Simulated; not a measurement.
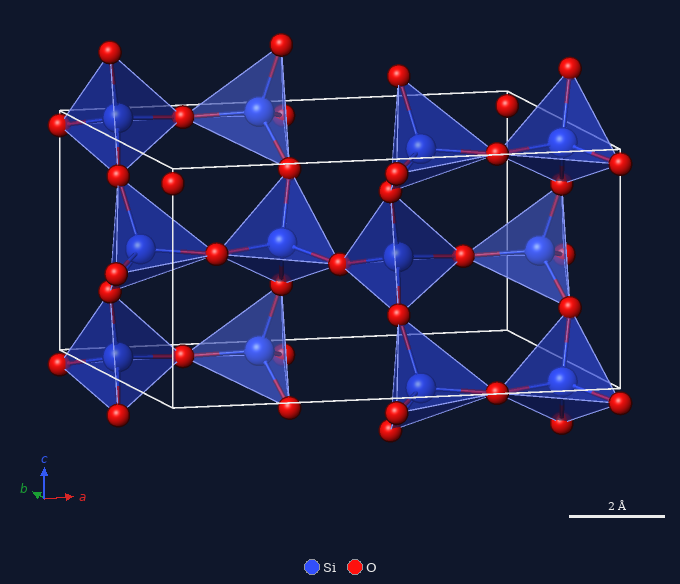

Fig. 1: The structure as given in the input (polyhedral view of the cell 2 times as large as that of the calculation, set on its symmetry axes, seen slightly off an axis; polyhedra are completed across the faces of the cell). An atom can appear more than once, as a periodic image.

## Single-point calculation, with input and output: SiO2

System: SiO2 (12 atoms in the cell).
Method: DFT r2SCAN, scalar-relativistic, plane waves, PAW, no spin polarisation.

The structure derives from a Materials Project entry. It belongs to a series of runs on one base structure; here: band edges sought over the zone.

## What the program printed
```
Engine: dft, aarch64-unknown-linux-gnu
Pseudopotentials: kind: paw
Pseudopotential: Si, paw, valence charge 4, recommended cutoff 500 eV (meta_gga), Si.paw
Pseudopotential: O, paw, valence charge 6, recommended cutoff 500 eV (meta_gga), O.paw
Functional definition: r2SCAN
  parameter k0 = 0.174
  parameter k1 = 0.065
  parameter a1 = 4.9479
  exchange = r2scan_x(k0 = k0, k1 = k1, a1 = a1)
  correlation = r2scan_c
Crystal: 12 atoms, lattice volume = 214.538 Å³
Basis set: ecut = 500 eV, 5451 PW (Γ), exchange–correlation on 216×216×216 points (64 copies of the dense FFT grid, shifted against one another)
Bands: 44, of which v1, the nominal top of the filled ones, is band 32 counted from 1 (31 counted from 0)
Symmetry: 4 space group operations
Space group: Ima2 (ITA 46), of the structure as read, at distance tolerance 6.0e-5 Å
k-points: 46 of 216 (time reversal used)
Non-local potential: Si, projectors of the file, l = 0: 2, l = 1: 2, l = 2: 2
Non-local potential: O, projectors of the file, l = 0: 2, l = 1: 2, l = 2: 1
PAW form: soft (Blöchl's): semilocal exchange-correlation on the pseudo side does not see the compensation charge
PAW frozen core: Si, regenerated for the run's functional (the file was generated under x = pbe(κ = 0.804, μ = 0.2195149727645171), c = pbe(β = 0.06672455060314922))
PAW frozen core: O, regenerated for the run's functional (the file was generated under x = pbe(κ = 0.804, μ = 0.2195149727645171), c = pbe(β = 0.06672455060314922))
PAW one-centre angular grid: Si, 302 points (default); XC on 160 Gauss nodes
PAW one-centre angular grid: O, 302 points (default); XC on 160 Gauss nodes
Initial density: read from a saved state, or passed on in memory by an earlier SCF of this step, an earlier step, the calling program or the single point that the run made first
Stability of the state it starts from, as read at its close in the unpolarized treatment: not read negative (Ritz values of 1 − χ₀K, real part plus size of imaginary part, from 0.95 to 1.2, by its mixing steps under the symmetry group of the SCF that read it)
Initial wavefunctions: pseudopotential atomic-orbital guess
Functional: x = r2scan, c = r2scan; τ floored in thin density (d = 2e-4 eV/Å³)
iter 1 solved again at ethr=2.85e-7 eV; its pass at ethr=3.10e-3 eV (dr2=1.83e-4 eV) is discarded
SCF iter   1: F=—  HF=-7120.183392 eV  |F-HF|=—  |Δ(HF+E_count)|=         —  Δρ=3.35e-6  dr2=1.67e-8  dr2_τ=2.48e-9  ethr=2.85e-7  ⟨swp⟩=4.7  Hψ=16960  notcnv=0
eigensolver tolerance schedule: the retry pair's looser diagonalisation over-reported the residual by 10965.58 of it (diagonalisation noise at an unbounded share of the residual, at the tolerance the schedule requests for it); recorded, not acted on — ethr = c·dr2/N_el stays at c = 1.0e-1
preconditioner: auto → Resta (q_TF=auto, 2.230 Å⁻¹)  ε∞=2.3  [insulator: Δε(μ)=6.452 eV  Ē_g=17.637 eV  σ=0.020 eV  W_gap=1.00  n_scr=40 (ndim 8)  ℏωp=20.3 eV  f_vac=0.358  D(μ)=0.00/eV (n_scr^D=0)  ε∞_Penn≈2.3  vacuum switching on, ρ_ref=2.3e-2 e/Å³]
SCF iter   2: F=—  HF=-7120.183597 eV  |F-HF|=—  |Δ(HF+E_count)|=   2.06e-4  Δρ=1.96e-6  dr2=4.81e-9  dr2_τ=8.54e-10  ethr=2.60e-11  ⟨swp⟩=9.2  Hψ=9826  notcnv=0
SCF iter   3: F=-7120.183597 eV  HF=-7120.183597 eV  |F-HF|=1.64e-9  |Δ(HF+E_count)|=   3.13e-9  Δρ=9.01e-7  dr2=9.90e-10  dr2_τ=1.25e-10  ethr=7.51e-12  ⟨swp⟩=2.0  Hψ=6379  notcnv=0
SCF 1 converged in 3 iterations: F = -7120.183597 eV  dr2 = 9.90e-10
  greatest PAW one-centre occupation: 0.869 electrons in one spin orbital (limit 2), on the O atom at site 11 (counted from 0), in its partial waves of l = 0
NSCF: frozen V_eff on 46 k-points
NSCF: frozen V_eff on 46 k-points
NSCF: frozen V_eff on 46 k-points
NSCF: frozen V_eff on 46 k-points
NSCF: frozen V_eff on 46 k-points
NSCF: frozen V_eff on 13 k-points
NSCF: frozen V_eff on 10 k-points
NSCF: frozen V_eff on 18 k-points
NSCF: frozen V_eff on 18 k-points
NSCF: frozen V_eff on 9 k-points
NSCF: frozen V_eff on 4 k-points
NSCF: frozen V_eff on 5 k-points
NSCF: frozen V_eff on 9 k-points
NSCF: frozen V_eff on 5 k-points
NSCF: frozen V_eff on 4 k-points
NSCF: frozen V_eff on 5 k-points
NSCF: frozen V_eff on 3 k-points
SCF converged after 3 iterations
Free energy (F): -7120.183597 eV
Harris-Foulkes:  -7120.183597 eV  (|F-HF|=1.64e-9)
Internal energy: -7120.183597 eV  (E = F + TS)
E sigma→0 (E₀):  -7120.183597 eV
Fermi energy:    2.299286 eV
--- Per-component energies (eV) ---
  E_band       = -515.523732
  E_kinetic    = 1620.822581
  E_local      = -5972.171668  (includes V_loc(G=0)·N_el)
  E_nonlocal   = 472.002535
  E_hartree    = 2337.288307
  E_xc         = -799.932062
  E_vxc        = -1059.411219  (∫ρ·V_xc dr)
  E_paw        = -3367.824157  (= ΣΔE_a)
  E_vpaw       = -318.505433  (= ΣTr[D̂ρ^β])
  E_aug_tail   = 0.008267  (compensation charges beyond the density's cutoff)
  E_vtau       = 67.153973  (kinetic-family band-sum trace: ∫τ·v_τ [+ j·A + Jᵃ·Aᵃ] dr)
  E_ewald      = -1409.816142
  E_core_change = -0.561259  (= ΣΔE_core)
  E_smearing   = -0.000000  (= −TS)
  E_closure    = -0.000000  (closes the sum)
  Σ components = -7120.183597   (vs F -7120.183597, Δ=0.00e0)
--- Forces (eV/Å), atoms counted from 1 ---
  atom   1  Si     0.00016620    -0.00008692    -0.00019001
  atom   2  Si    -0.00016620     0.00008692    -0.00019001
  atom   3  Si    -0.00016620    -0.00008692    -0.00019001
  atom   4  Si     0.00016620     0.00008692    -0.00019001
  atom   5  O      0.00010550    -0.00025528     0.00020598
  atom   6  O     -0.00000000     0.00000000     0.00006592
  atom   7  O      0.00010550     0.00025528     0.00020598
  atom   8  O     -0.00010550     0.00025528     0.00020598
  atom   9  O      0.00000000    -0.00004714    -0.00009567
  atom  10  O      0.00000000     0.00004714    -0.00009567
  atom  11  O      0.00000000     0.00000000     0.00006592
  atom  12  O     -0.00010550    -0.00025528     0.00020598
  max |Σ_I F_I| component: 4.39e-6 eV/Å
--- Stress (GPa, compression-positive) ---
       -0.000843       0.000000       0.000000
        0.000000      -0.000176       0.000000
        0.000000       0.000000      -0.000006
  P = ⅓ Tr σ = -0.0003 GPa (-0.003 kbar)
--- Band table (eV; the first three rows and the last of 46) ---
  k-point 0: bands = ["-21.2588", "-20.3332", "-19.8680", "-19.7909", "-19.2737", "-19.2157", "-19.2046", "-19.1972", "-9.4930", "-9.1430", "-8.6372", "-6.5721", "-6.4775", "-6.3142", "-6.2959", "-5.8385", "-4.3444", "-3.8979", "-3.4582", "-3.3111", "-2.9215", "-2.8187", "-2.7977", "-2.7212", "-2.2348", "-2.2326", "-2.0190", "-1.9688", "-1.8834", "-1.3895", "-1.2823", "-1.1708", "5.5255", "8.6999", "9.0471", "9.2837", "9.5188", "9.6866", "9.7502", "9.7965", "10.2871", "10.3154", "10.9203", "11.1587"]
  k-point 1: bands = ["-21.2286", "-20.4179", "-19.9251", "-19.6810", "-19.2654", "-19.2180", "-19.2018", "-19.1986", "-9.6409", "-9.1856", "-8.3871", "-6.6132", "-6.4442", "-6.3301", "-6.2747", "-5.8791", "-4.3272", "-3.8967", "-3.4696", "-3.2916", "-2.9250", "-2.8843", "-2.8103", "-2.7245", "-2.3759", "-2.2144", "-2.0774", "-2.0339", "-1.6608", "-1.3653", "-1.3083", "-1.1130", "5.6837", "8.3524", "8.9708", "9.3237", "9.5152", "9.5890", "9.8218", "10.0134", "10.2132", "10.5199", "10.8480", "11.2136"]
  k-point 2: bands = ["-21.1517", "-20.5848", "-19.9520", "-19.5721", "-19.2453", "-19.2186", "-19.2033", "-19.1972", "-9.8673", "-9.1924", "-8.0156", "-6.7133", "-6.3672", "-6.3352", "-6.2459", "-5.9835", "-4.2852", "-3.8974", "-3.4645", "-3.2669", "-3.1053", "-2.9000", "-2.7991", "-2.7361", "-2.4912", "-2.3031", "-2.0985", "-2.0641", "-1.4569", "-1.3331", "-1.2921", "-1.0379", "6.1162", "7.6133", "9.0523", "9.3198", "9.3974", "9.5739", "9.9217", "10.1297", "10.4409", "10.5097", "10.7628", "11.2339"]
  k-point 45: bands = ["-20.8634", "-20.8110", "-20.3370", "-19.2452", "-19.2269", "-19.2134", "-19.2052", "-19.1878", "-10.5067", "-8.4074", "-7.4380", "-7.3563", "-6.6891", "-6.2690", "-6.0698", "-5.8771", "-4.1900", "-3.9882", "-3.5065", "-3.4938", "-3.1315", "-2.9701", "-2.8816", "-2.6450", "-2.5094", "-2.4671", "-2.2288", "-2.0418", "-1.3940", "-1.3293", "-0.9459", "-0.9455", "7.4567", "7.6188", "7.9476", "8.1116", "9.2077", "9.4686", "10.0775", "10.5535", "10.6898", "10.8648", "10.9433", "11.2733"]
```

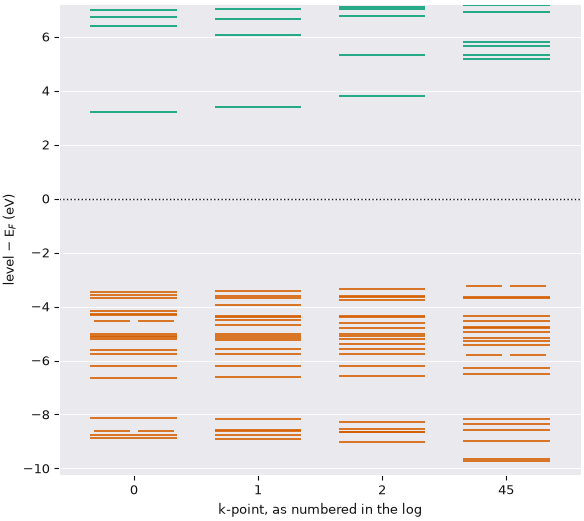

Fig. 2: Kohn–Sham levels near the Fermi level (dotted) at the few k-points that the log prints; levels within 0.02 eV of each other stand side by side. Among these points the highest filled and lowest empty levels are 6.47 eV apart; the gap on the full mesh, 6.45 eV, has an edge at a point that isn't printed.

The run was set up as follows.

## Input file
```yaml
crystal:
  lattice:
    - [-4.9177939388, 4.2738369123, 2.5518503733]
    - [4.9177939388, -4.2738369123, 2.5518503733]
    - [4.9177939388, 4.2738369123, -2.5518503733]
  atoms:
    - { symbol: Si, position: [0.8502016488, 0.5923604351, 0.4417899508] }
    - { symbol: Si, position: [0.1505704843, 0.408411698, 0.5582100492] }
    - { symbol: Si, position: [0.8502016488, 0.908411698, 0.7578412137] }
    - { symbol: Si, position: [0.1505704843, 0.0923604351, 0.2421587863] }
    - { symbol: O, position: [0.923007035, 0.76835496, 0.2720487876] }
    - { symbol: O, position: [0.0618791704, 0.0618791704, 0.0] }
    - { symbol: O, position: [0.4963061724, 0.26835496, 0.345347925] }
    - { symbol: O, position: [0.4963061724, 0.6509582474, 0.7279512124] }
    - { symbol: O, position: [0.1240813975, 0.273454469, 0.3506269284] }
    - { symbol: O, position: [0.9228275406, 0.773454469, 0.6493730716] }
    - { symbol: O, position: [0.0618791704, 0.5618791704, 0.5] }
    - { symbol: O, position: [0.923007035, 0.1509582474, 0.654652075] }
basis:
  ecutwfc: 500
kpoints:
  mp_grid: { grid: [6, 6, 6] }
  band_path: { path: [VBM, CBM], npoints: 2 }
hamiltonian:
  xc: r2scan
scf:
  occupations: { method: gaussian, width: 0.02 }
output:
  forces: true
  stress: true
  eigenvalues: true
checkpoint:
  read: start.run
  write: ck
  compress: false
  write_wavefunctions: false
  write_every: 100000
```

Launch command:
```bash
dft run input.yaml --threads 2 --pin off --max-ram 5120MiB --backend cpu --events-out ev --progress --plain --runs-dir out
```

## Summary

```csv
quantity,value
outcome,converged
space group (tolerance 0.01 Å),Ima2 (46)
electrons treated,64
free energy,−7120.1836 eV
Fermi energy,2.299 eV
gap on the k-point mesh,6.45 eV
gap on the band path,6.45 eV
pressure,0.00 GPa
largest force (length of the vector),under 0.001 eV/Å
hardware,"2 threads of Arm Neoverse V2, 24 GiB of memory available, shared host"
wall time,2.2 min (CPU time 4.3 min)
peak memory,1.2 GiB
```
